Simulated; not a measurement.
# CH2 (triplet): inputs that go wrong at scale of all distances = 2.019

2 inputs are run for CH2 (triplet) as typed; the log has to tell whether the result can be used and what must change.

Method: the settings change from run to run; program: unnamed code, Gaussian basis.

7 further runs of the same task are left out: 4 that didn't finish, 3 set aside as unsound or not needed.

**1. The system**

The geometry derives from a PBE0/def2-TZVP stationary point (not a proven minimum). All distances are scaled together.

3 atoms, charge 0, spin multiplicity 3.

Atoms are counted from 1 here; the program's logs count them from 0.

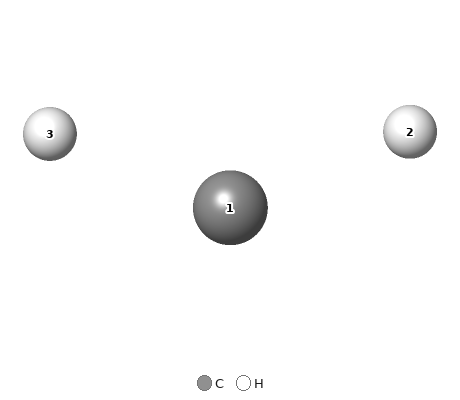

The geometry (carbon grey, hydrogen white); atoms are numbered from 1 in the order of the file.

**2. Attempt 1**

The input, in.yaml:

```yaml
crystal:
  periodic: [false, false, false]
  atoms:
    - {symbol: C, position_ang: [0.000000, -0.120265, 0.000000]}
    - {symbol: H, position_ang: [0.000000, 0.716546, -2.011249]}
    - {symbol: H, position_ang: [0.000000, 0.716546, 2.011249]}
basis:
  gaussian: {orbitals: aug-cc-pVTZ}
magnetization: {spin_polarized: false, initial_magnetization: 2}
correlation: {method: fci, electrons: all, diis_vectors: 1}
output: {forces: true}
```

On the command line:

```console
$ dft run in.yaml --threads 1 --pin off --events-out ev --progress --plain --max-ram 2393MiB
```

Log:

```text
Error: "diis_vectors" apply only to coupled cluster; leave them out
```

Wall time 0.03 s (1 thread of Arm Neoverse V1, shared host).

What is wrong: The run was refused. It says: «"diis_vectors" apply only to coupled cluster».

**3. Attempt 2**

The input, in.yaml:

```yaml
crystal:
  periodic: [false, false, false]
  atoms:
    - {symbol: C, position_ang: [0.000000, -0.063644, 0.000000]}
    - {symbol: H, position_ang: [0.000000, 0.379196, -1.064353]}
    - {symbol: H, position_ang: [0.000000, 0.379196, 1.064353]}
basis:
  gaussian: {orbitals: cc-pVTZ, fitting: {mean_field: def2-universal-jkfit}}
magnetization: {spin_polarized: true, initial_magnetization: 2}
correlation: {method: bccd, electrons: outside_noble_gas}
output: {forces: true}
```

The command is unchanged.

Log, shortened:

```text
Functional definition: HF
  name "HF"
  cite "Fock, Z. Phys. 61, 126 (1930) doi:10.1007/BF01340294"
  parent pbe
[...]
111 factors; integrals over basis functions are off by at most 1.1e0 eV
[...]
mean field -1059.31711386 eV, -38.9291859033 hartree, gradient 2.6e-6 eV, S^2 2.019410; 0 other end points of the search recorded, 0 dependent functions left out
1 core orbitals not correlated: weight in the atoms' cores, before any rotation towards them, 1.000 or more for the frozen orbitals, at most 0.000 for the correlated occupied ones
reference -1059.31711386 eV, -38.9291859033 hartree; 4, 2 occupied and 53, 55 virtual orbitals, 111 factors
second order -3.22863495 eV of doubles, -0.00000000 eV of singles
cycle   1  -3.63202292 eV  change   -4.0e-1 eV  update   4.1e-2
[...]
cycle  10  -3.77923523 eV  change   -1.8e-6 eV  update   2.1e-6
[...]
Total energy: -1063.09634909 eV, -39.0680702364 hartree
Atom 0 at     0.000000    -0.063644     0.000000 Å, force    -0.000000     1.461061     0.000000 eV/Å
Atom 1 at     0.000000     0.379196    -1.064353 Å, force     0.000000    -0.730530     2.099816 eV/Å
Atom 2 at     0.000000     0.379196     1.064353 Å, force     0.000000    -0.730530    -2.099816 eV/Å
Dipole moment:    -0.000000     0.128247     0.000000 e Å
```

It took 1.8 s on 1 thread of Arm Neoverse V1, shared host.

**Diagnosis.** The run converged, which proves nothing about the input. The coordinates are scaled by the bohr-ångström factor. The shortest distance is 1.15 Å, against 2.18 Å in the geometry of step 1. Its energy belongs to another geometry. To mend it, restore the coordinates in ångström.

**4. How the runs ended**

| attempt | level | ended | cause | time |
| --- | --- | --- | --- | --- |
| 1 | FCI/aug-cc-pVTZ | refused | "diis_vectors" apply only to coupled cluster | 0.03 s |
| 2 | BCCD on UHF/cc-pVTZ | converged | the coordinates are scaled by the bohr-ångström factor | 1.8 s |

1 refused, 1 converged. The input that converges on a wrong geometry or spin is the dangerous one: no error points at it, so geometry and ⟨S²⟩ have to be checked.
